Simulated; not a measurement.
## Run report: ZrSe3, geometry relaxation (part 1 of 3)

The run: geometry relaxation of ZrSe3 (P2₁/m, 8 atoms in the cell). Method and program: DFT PBE+D3(BJ), scalar-relativistic, plane waves, PAW, no spin polarisation.

The structure derives from an entry of the Crystallography Open Database. Figures and captions count atoms from 1; the log counts them from 0 in places.

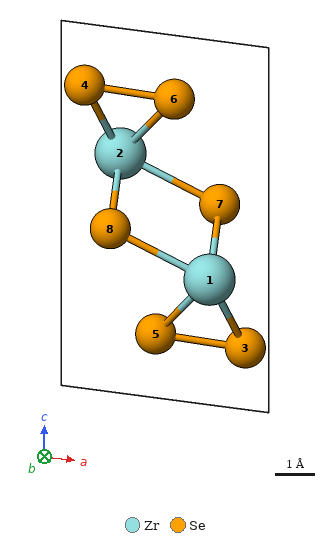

**Figure 1.** The starting structure (ball-and-stick view of the cell of the calculation, along the b axis; atoms are numbered from 1 in the order of the input). An atom can appear more than once, as a periodic image. Near neighbours in the periodic cell (some may lie outside the picture): Zr has 8 Se at 2.72 to 2.89 Å; Se has 1 Se at 2.35 Å and 2 Zr at 2.73 to 2.74 Å; Se has 4 Zr at 2.72 to 2.89 Å.

The input:
```yaml
crystal:
  lattice:
    - [5.41, 0.0, 0.0]
    - [0.0, 3.77, 0.0]
    - [-1.23347, 0.0, 9.36915]
  atoms:
    - { symbol: Zr, position: [0.715, 0.25, 0.343] }
    - { symbol: Zr, position: [0.285, 0.75, 0.657] }
    - { symbol: Se, position: [0.888, 0.75, 0.169] }
    - { symbol: Se, position: [0.112, 0.25, 0.831] }
    - { symbol: Se, position: [0.455, 0.75, 0.175] }
    - { symbol: Se, position: [0.545, 0.25, 0.825] }
    - { symbol: Se, position: [0.764, 0.75, 0.553] }
    - { symbol: Se, position: [0.236, 0.25, 0.447] }
basis:
  ecutwfc: 420
kpoints:
  mp_grid: { grid: [8, 10, 4] }
hamiltonian:
  xc: pbe
  dispersion: d3bj
scf:
  occupations: { method: gaussian, width: 0.02 }
output:
  forces: true
  stress: true
  eigenvalues: true
  write_density: true
  write_potential: true
  elf: true
  volumetric_format: npy
relax:
  adjacent_minimum: "off"
  f_tol: 0.005
  max_steps: 80
  cell: { stress_tol: 0.05 }
```

Launch command:
```bash
dft run input.yaml --threads 2 --pin off --max-ram 5120MiB --backend cpu --events-out ev --progress --plain --runs-dir out
```

Log:
```
Engine: dft, x86_64-unknown-linux-gnu
Pseudopotentials: kind: paw
Pseudopotential: Zr, paw, valence charge 12, recommended cutoff 420 eV (normal), Zr.paw
Pseudopotential: Se, paw, valence charge 16, recommended cutoff 420 eV (normal), Se.paw
Functional definition: PBE
  parameter kappa = 0.804
  parameter beta = 0.06672455060314922
  exchange = pbe_x(kappa = kappa, mu = beta*pi^2/3)
  correlation = pbe_c(beta = beta)
Crystal: 8 atoms, lattice volume = 191.090 Å³
Basis set: ecut = 420 eV, 3705 PW (Γ), exchange–correlation on 80×54×128 points (8 copies of the dense FFT grid, shifted against one another)
Bands: 72, of which v1, the nominal top of the filled ones, is band 60 counted from 1 (59 counted from 0)
Symmetry: 4 space group operations
Space group: P21/m (ITA 11), of the structure as read, at distance tolerance 5.8e-5 Å
k-points: 108 of 320
Non-local potential: Zr, projectors of the file, l = 0: 3, l = 1: 2, l = 2: 2, l = 3: 2
Non-local potential: Se, projectors of the file, l = 0: 2, l = 1: 2, l = 2: 3, l = 3: 1
PAW form: soft (Blöchl's): semilocal exchange-correlation on the pseudo side does not see the compensation charge
PAW one-centre angular grid: Zr, 590 points (default); XC on 64 Gauss nodes
PAW one-centre angular grid: Se, 590 points (default); XC on 64 Gauss nodes
Initial density: superposition of atomic densities (neutral atoms: chi_scale 0, normalization atom), corrected by the library's trained network
Initial wavefunctions: pseudopotential atomic-orbital guess
Functional: x = pbe(κ = 0.804, μ = 0.2195149727645171), c = pbe(β = 0.06672455060314922)
SCF iter   1: F=—  HF=-41193.823621 eV  |F-HF|=—  |Δ(HF+E_count)|=         —  Δρ=3.85e-3  dr2=6.68e-2  ethr=1.77e-3  ⟨swp⟩=6.1  Hψ=27927  notcnv=0  defer=37
preconditioner: auto → Resta (q_TF=auto, 2.525 Å⁻¹)  ε∞=5.3  [insulator: Δε(μ)=0.468 eV  Ē_g=8.547 eV  σ=0.020 eV  W_gap=1.00  n_scr=56 (ndim 8)  ℏωp=17.8 eV  f_vac=0.064  D(μ)=0.00/eV (n_scr^D=0)  ε∞_Penn≈5.3]
SCF iter   2: F=—  HF=-41193.820307 eV  |F-HF|=—  |Δ(HF+E_count)|=   3.31e-3  Δρ=2.00e-3  dr2=5.83e-3  ethr=5.56e-5  ⟨swp⟩=2.0  Hψ=9833  notcnv=0  defer=527
SCF iter   3: F=—  HF=-41193.822474 eV  |F-HF|=—  |Δ(HF+E_count)|=   2.17e-3  Δρ=8.55e-4  dr2=1.06e-3  ethr=4.86e-6  ⟨swp⟩=2.0  Hψ=9890  notcnv=0  defer=527
SCF iter   4: F=—  HF=-41193.823131 eV  |F-HF|=—  |Δ(HF+E_count)|=   6.57e-4  Δρ=1.72e-4  dr2=6.37e-5  ethr=8.85e-7  ⟨swp⟩=2.0  Hψ=9423  notcnv=0  defer=527
SCF iter   5: F=—  HF=-41193.823164 eV  |F-HF|=—  |Δ(HF+E_count)|=   3.30e-5  Δρ=5.13e-5  dr2=5.98e-6  ethr=5.31e-8  ⟨swp⟩=2.0  Hψ=13666  notcnv=0  defer=527
SCF iter   6: F=—  HF=-41193.823166 eV  |F-HF|=—  |Δ(HF+E_count)|=   1.82e-6  Δρ=2.20e-5  dr2=1.14e-6  ethr=4.98e-9  ⟨swp⟩=2.0  Hψ=13549  notcnv=0  defer=527
SCF iter   7: F=—  HF=-41193.823167 eV  |F-HF|=—  |Δ(HF+E_count)|=   8.53e-7  Δρ=6.35e-6  dr2=1.23e-7  ethr=9.49e-10  ⟨swp⟩=2.0  Hψ=11374  notcnv=0  defer=527
SCF iter   8: F=-41193.823167 eV  HF=-41193.823167 eV  |F-HF|=1.11e-8  |Δ(HF+E_count)|=   7.81e-8  Δρ=2.87e-6  dr2=2.72e-8  ethr=8.33e-11  ⟨swp⟩=12.4  Hψ=54482  notcnv=0
SCF 1 converged in 8 iterations: F = -41193.823167 eV  dr2 = 2.72e-8
  greatest PAW one-centre occupation: 1.000 electrons in one spin orbital (limit 2), on the Se atom at site 5 (counted from 0), in its partial waves of l = 2
relax step   1: F+E_penalty+E_count = -41193.82316694 eV  Δ(F+E_penalty+E_count) = +0.000e0 eV  max|allowed force component| = 3.542e-1 eV/Å  Δτ_max = 0.0000 Å  P = -0.186 GPa  Ω = 191.090 Å³  (8 SCF iters, dr2 threshold 1.00e-7 eV, accepted)
Crystal: 8 atoms, lattice volume = 177.536 Å³
Basis set: ecut = 420 eV, 3437 PW (Γ), exchange–correlation on 80×54×128 points (8 copies of the dense FFT grid, shifted against one another)
Initial density: handed on by an earlier stage of this run
Initial wavefunctions: those handed on with the density
iter 1 solved again at ethr=1.36e-3 eV; its pass at ethr=3.10e-3 eV (dr2=1.63e0 eV) is discarded
SCF iter   1: F=—  HF=-41193.951064 eV  |F-HF|=—  |Δ(HF+E_count)|=         —  Δρ=1.59e-2  dr2=1.64e0  ethr=1.36e-3  ⟨swp⟩=1.5  Hψ=33116  notcnv=0
preconditioner: auto → LDOS  [metal: Δε(μ)=0.008 eV  Ē_g=8.516 eV  σ=0.020 eV  W_gap=0.23  n_scr=52 (ndim 8)  ℏωp=18.5 eV  f_vac=0.010  D(μ)=1.71/eV (n_scr^D=6)  β→1.0]
SCF iter   2: F=—  HF=-41194.294840 eV  |F-HF|=—  |Δ(HF+E_count)|=   3.44e-1  Δρ=1.99e-2  dr2=3.44e0  ethr=1.36e-3  ⟨swp⟩=3.3  Hψ=16686  notcnv=0  defer=14
SCF iter   3: F=—  HF=-41193.747956 eV  |F-HF|=—  |Δ(HF+E_count)|=   5.47e-1  Δρ=6.38e-3  dr2=3.71e-1  ethr=1.36e-3  ⟨swp⟩=2.8  Hψ=11136  notcnv=0  defer=601
SCF iter   4: F=—  HF=-41193.695442 eV  |F-HF|=—  |Δ(HF+E_count)|=   5.25e-2  Δρ=1.41e-3  dr2=1.78e-2  ethr=3.09e-4  ⟨swp⟩=2.7  Hψ=9798  notcnv=0  defer=601
SCF iter   5: F=—  HF=-41193.692462 eV  |F-HF|=—  |Δ(HF+E_count)|=   2.98e-3  Δρ=2.93e-4  dr2=5.87e-4  ethr=1.48e-5  ⟨swp⟩=2.1  Hψ=9791  notcnv=0  defer=594
SCF iter   6: F=—  HF=-41193.692427 eV  |F-HF|=—  |Δ(HF+E_count)|=   3.49e-5  Δρ=1.83e-4  dr2=1.69e-4  ethr=4.90e-7  ⟨swp⟩=2.0  Hψ=11755  notcnv=0  defer=594
SCF iter   7: F=—  HF=-41193.692391 eV  |F-HF|=—  |Δ(HF+E_count)|=   3.63e-5  Δρ=3.25e-5  dr2=4.14e-6  ethr=1.41e-7  ⟨swp⟩=2.0  Hψ=8941  notcnv=0  defer=594
SCF iter   8: F=—  HF=-41193.692390 eV  |F-HF|=—  |Δ(HF+E_count)|=   7.21e-7  Δρ=1.22e-5  dr2=1.06e-6  ethr=6.67e-10  ⟨swp⟩=14.6  Hψ=71777  notcnv=0
SCF iter   9: F=-41193.692390 eV  HF=-41193.692390 eV  |F-HF|=1.25e-8  |Δ(HF+E_count)|=   8.36e-8  Δρ=2.83e-6  dr2=2.51e-8  ethr=6.67e-10  ⟨swp⟩=8.2  Hψ=51362  notcnv=0
SCF 2 converged in 9 iterations: F = -41193.692390 eV  dr2 = 2.51e-8
  Residual-converged pass: ⟨swp⟩=1.0  Hψ=8208  notcnv=0  max |occ|·‖R‖ = 7.1e-9 eV (tolerance 1.0e-8 eV)  dr2=2.51e-8  dr2_onsite=1.81e-9  max |Δocc| = 6.4e-11
relax step   2: F+E_penalty+E_count = -41193.69238987 eV  Δ(F+E_penalty+E_count) = +1.308e-1 eV  max|allowed force component| = 5.523e-1 eV/Å  Δτ_max = 0.1948 Å  P = +0.254 GPa  Ω = 177.536 Å³  energy of the carried Pulay correction = +1.351e-3 eV  (9 SCF iters, dr2 threshold 8.00e-7 eV, rejected (line search))
Crystal: 8 atoms, lattice volume = 186.214 Å³
Basis set: ecut = 420 eV, 3615 PW (Γ), exchange–correlation on 80×54×128 points (8 copies of the dense FFT grid, shifted against one another)
iter 1 solved again at ethr=5.27e-4 eV; its pass at ethr=3.10e-3 eV (dr2=6.33e-1 eV) is discarded
SCF iter   1: F=—  HF=-41193.985025 eV  |F-HF|=—  |Δ(HF+E_count)|=         —  Δρ=1.13e-2  dr2=6.36e-1  ethr=5.27e-4  ⟨swp⟩=1.9  Hψ=32340  notcnv=0
preconditioner: auto → LDOS  [metal: Δε(μ)=0.008 eV  Ē_g=8.649 eV  σ=0.020 eV  W_gap=0.21  n_scr=52 (ndim 8)  ℏωp=18.1 eV  f_vac=0.051  D(μ)=1.91/eV (n_scr^D=8)  β→1.0]
SCF iter   2: F=—  HF=-41194.214986 eV  |F-HF|=—  |Δ(HF+E_count)|=   2.30e-1  Δρ=1.58e-2  dr2=1.98e0  ethr=5.27e-4  ⟨swp⟩=3.1  Hψ=16653  notcnv=0  recentre
preconditioner: auto → Resta (q_TF=auto, 2.536 Å⁻¹)  ε∞=5.6  [insulator: Δε(μ)=0.141 eV  Ē_g=8.420 eV  σ=0.020 eV  W_gap=1.00  n_scr=52 (ndim 8)  ℏωp=18.1 eV  f_vac=0.042  D(μ)=0.00/eV (n_scr^D=0)  ε∞_Penn≈5.6  β→0.5]
SCF iter   3: F=—  HF=-41193.861710 eV  |F-HF|=—  |Δ(HF+E_count)|=   3.53e-1  Δρ=3.10e-3  dr2=1.21e-2  ethr=5.27e-4  ⟨swp⟩=3.0  Hψ=12243  notcnv=0  defer=402
SCF iter   4: F=—  HF=-41193.861499 eV  |F-HF|=—  |Δ(HF+E_count)|=   2.11e-4  Δρ=9.60e-4  dr2=1.55e-3  ethr=1.01e-5  ⟨swp⟩=2.0  Hψ=13893  notcnv=0  defer=491
SCF iter   5: F=—  HF=-41193.861844 eV  |F-HF|=—  |Δ(HF+E_count)|=   3.46e-4  Δρ=2.79e-4  dr2=1.75e-4  ethr=1.29e-6  ⟨swp⟩=2.0  Hψ=12122  notcnv=0  defer=491
SCF iter   6: F=—  HF=-41193.861856 eV  |F-HF|=—  |Δ(HF+E_count)|=   1.20e-5  Δρ=9.51e-5  dr2=2.07e-5  ethr=1.46e-7  ⟨swp⟩=2.0  Hψ=11389  notcnv=0  defer=491
SCF iter   7: F=—  HF=-41193.861891 eV  |F-HF|=—  |Δ(HF+E_count)|=   3.45e-5  Δρ=2.77e-5  dr2=3.31e-6  ethr=1.72e-8  ⟨swp⟩=2.0  Hψ=13502  notcnv=0  defer=491
SCF iter   8: F=—  HF=-41193.861891 eV  |F-HF|=—  |Δ(HF+E_count)|=   4.96e-7  Δρ=1.18e-5  dr2=5.18e-7  ethr=2.76e-9  ⟨swp⟩=2.0  Hψ=13683  notcnv=0  defer=491
SCF iter   9: F=—  HF=-41193.861891 eV  |F-HF|=—  |Δ(HF+E_count)|=   1.70e-7  Δρ=4.29e-6  dr2=4.49e-8  ethr=4.32e-10  ⟨swp⟩=2.0  Hψ=13554  notcnv=0  defer=491
SCF iter  10: F=—  HF=-41193.861891 eV  |F-HF|=—  |Δ(HF+E_count)|=   2.76e-8  Δρ=1.28e-6  dr2=3.62e-9  ethr=3.74e-11  ⟨swp⟩=2.0  Hψ=12760  notcnv=0  defer=491
SCF iter  11: F=—  HF=-41193.861891 eV  |F-HF|=—  |Δ(HF+E_count)|=   5.05e-9  Δρ=4.78e-7  dr2=6.41e-10  ethr=3.02e-12  ⟨swp⟩=2.0  Hψ=11140  notcnv=0  defer=491
SCF iter  12: F=—  HF=-41193.861891 eV  |F-HF|=—  |Δ(HF+E_count)|=  4.95e-10  Δρ=1.77e-7  dr2=1.12e-10  ethr=1.00e-12  ⟨swp⟩=2.0  Hψ=13546  notcnv=0  defer=491
SCF iter  13: F=-41193.861891 eV  HF=-41193.861891 eV  |F-HF|=0.00e0  |Δ(HF+E_count)|=  1.46e-11  Δρ=8.02e-8  dr2=1.94e-11  ethr=1.00e-12  ⟨swp⟩=10.4  Hψ=42848  notcnv=0
SCF 3 converged in 13 iterations: F = -41193.861891 eV  dr2 = 1.94e-11
relax step   3: F+E_penalty+E_count = -41193.86189139 eV  Δ(F+E_penalty+E_count) = -3.872e-2 eV  max|allowed force component| = 8.481e-2 eV/Å  Δτ_max = 0.0541 Å  P = -0.082 GPa  Ω = 186.214 Å³  energy of the carried Pulay correction = +4.747e-4 eV  (13 SCF iters, accepted)
Crystal: 8 atoms, lattice volume = 185.227 Å³
Basis set: ecut = 420 eV, 3593 PW (Γ), exchange–correlation on 80×54×128 points (8 copies of the dense FFT grid, shifted against one another)
iter 1 solved again at ethr=5.29e-6 eV; its pass at ethr=3.10e-3 eV (dr2=6.35e-3 eV) is discarded
SCF iter   1: F=—  HF=-41193.866887 eV  |F-HF|=—  |Δ(HF+E_count)|=         —  Δρ=1.76e-3  dr2=6.46e-3  ethr=5.29e-6  ⟨swp⟩=3.0  Hψ=32603  notcnv=0
preconditioner: auto → LDOS  [metal: Δε(μ)=0.011 eV  Ē_g=8.588 eV  σ=0.020 eV  W_gap=0.28  n_scr=50 (ndim 8)  ℏωp=18.1 eV  f_vac=0.036  D(μ)=1.00/eV (n_scr^D=2)  β→1.0]
SCF iter   2: F=—  HF=-41193.870017 eV  |F-HF|=—  |Δ(HF+E_count)|=   3.13e-3  Δρ=1.81e-3  dr2=2.19e-2  ethr=5.29e-6  ⟨swp⟩=2.9  Hψ=15927  notcnv=0  recentre
SCF iter   3: F=—  HF=-41193.865399 eV  |F-HF|=—  |Δ(HF+E_count)|=   4.62e-3  Δρ=6.12e-4  dr2=1.61e-3  ethr=5.29e-6  ⟨swp⟩=2.1  Hψ=14400  notcnv=0
SCF iter   4: F=—  HF=-41193.865142 eV  |F-HF|=—  |Δ(HF+E_count)|=   2.57e-4  Δρ=1.61e-4  dr2=4.10e-5  ethr=1.34e-6  ⟨swp⟩=2.0  Hψ=10632  notcnv=0
SCF iter   5: F=—  HF=-41193.865174 eV  |F-HF|=—  |Δ(HF+E_count)|=   3.28e-5  Δρ=3.19e-5  dr2=9.53e-7  ethr=3.42e-8  ⟨swp⟩=2.0  Hψ=9464  notcnv=0
SCF iter   6: F=-41193.865175 eV  HF=-41193.865175 eV  |F-HF|=1.42e-7  |Δ(HF+E_count)|=   7.96e-7  Δρ=6.81e-6  dr2=1.73e-7  ethr=3.81e-10  ⟨swp⟩=9.5  Hψ=64815  notcnv=0
SCF 4 converged in 6 iterations: F = -41193.865175 eV  dr2 = 1.73e-7
relax step   4: F+E_penalty+E_count = -41193.86517511 eV  Δ(F+E_penalty+E_count) = -3.284e-3 eV  max|allowed force component| = 4.626e-2 eV/Å  Δτ_max = 0.0200 Å  P = -0.051 GPa  Ω = 185.227 Å³  energy of the carried Pulay correction = +5.723e-4 eV  (6 SCF iters, dr2 threshold 4.57e-7 eV, accepted)
Crystal: 8 atoms, lattice volume = 184.820 Å³
Basis set: ecut = 420 eV, 3585 PW (Γ), exchange–correlation on 80×54×128 points (8 copies of the dense FFT grid, shifted against one another)
iter 1 solved again at ethr=1.61e-6 eV; its pass at ethr=3.10e-3 eV (dr2=1.93e-3 eV) is discarded
SCF iter   1: F=—  HF=-41193.866623 eV  |F-HF|=—  |Δ(HF+E_count)|=         —  Δρ=9.80e-4  dr2=1.98e-3  ethr=1.61e-6  ⟨swp⟩=2.0  Hψ=27999  notcnv=0
preconditioner: auto → LDOS  [metal: Δε(μ)=0.012 eV  Ē_g=8.598 eV  σ=0.020 eV  W_gap=0.31  n_scr=50 (ndim 8)  ℏωp=18.1 eV  f_vac=0.036  D(μ)=1.09/eV (n_scr^D=2)  β→1.0]
SCF iter   2: F=—  HF=-41193.867021 eV  |F-HF|=—  |Δ(HF+E_count)|=   3.98e-4  Δρ=7.23e-4  dr2=2.81e-3  ethr=1.61e-6  ⟨swp⟩=2.0  Hψ=12096  notcnv=0
SCF iter   3: F=—  HF=-41193.866365 eV  |F-HF|=—  |Δ(HF+E_count)|=   6.56e-4  Δρ=2.13e-4  dr2=2.69e-4  ethr=1.61e-6  ⟨swp⟩=2.0  Hψ=12054  notcnv=0
SCF iter   4: F=—  HF=-41193.866328 eV  |F-HF|=—  |Δ(HF+E_count)|=   3.72e-5  Δρ=7.59e-5  dr2=3.43e-5  ethr=2.24e-7  ⟨swp⟩=2.0  Hψ=9478  notcnv=0
SCF iter   5: F=—  HF=-41193.866324 eV  |F-HF|=—  |Δ(HF+E_count)|=   4.40e-6  Δρ=1.99e-5  dr2=9.56e-7  ethr=2.86e-8  ⟨swp⟩=2.0  Hψ=9448  notcnv=0
SCF iter   6: F=-41193.866324 eV  HF=-41193.866324 eV  |F-HF|=1.04e-8  |Δ(HF+E_count)|=   1.10e-7  Δρ=7.14e-6  dr2=8.69e-8  ethr=1.11e-10  ⟨swp⟩=6.0  Hψ=50216  notcnv=0
SCF 5 converged in 6 iterations: F = -41193.866324 eV  dr2 = 8.69e-8
relax step   5: F+E_penalty+E_count = -41193.86632392 eV  Δ(F+E_penalty+E_count) = -1.149e-3 eV  max|allowed force component| = 3.424e-2 eV/Å  Δτ_max = 0.0203 Å  P = +0.085 GPa  Ω = 184.820 Å³  energy of the carried Pulay correction = +6.127e-4 eV  (6 SCF iters, dr2 threshold 1.34e-7 eV, accepted)
```

The PBE+D3(BJ) cell relaxation behind this (8 atoms in its input) took 5.7 min of wall time on 2 threads of AMD EPYC 7B13 (Zen 3), with a peak memory of 1.3 GiB. The host was shared, and the program was a development build.
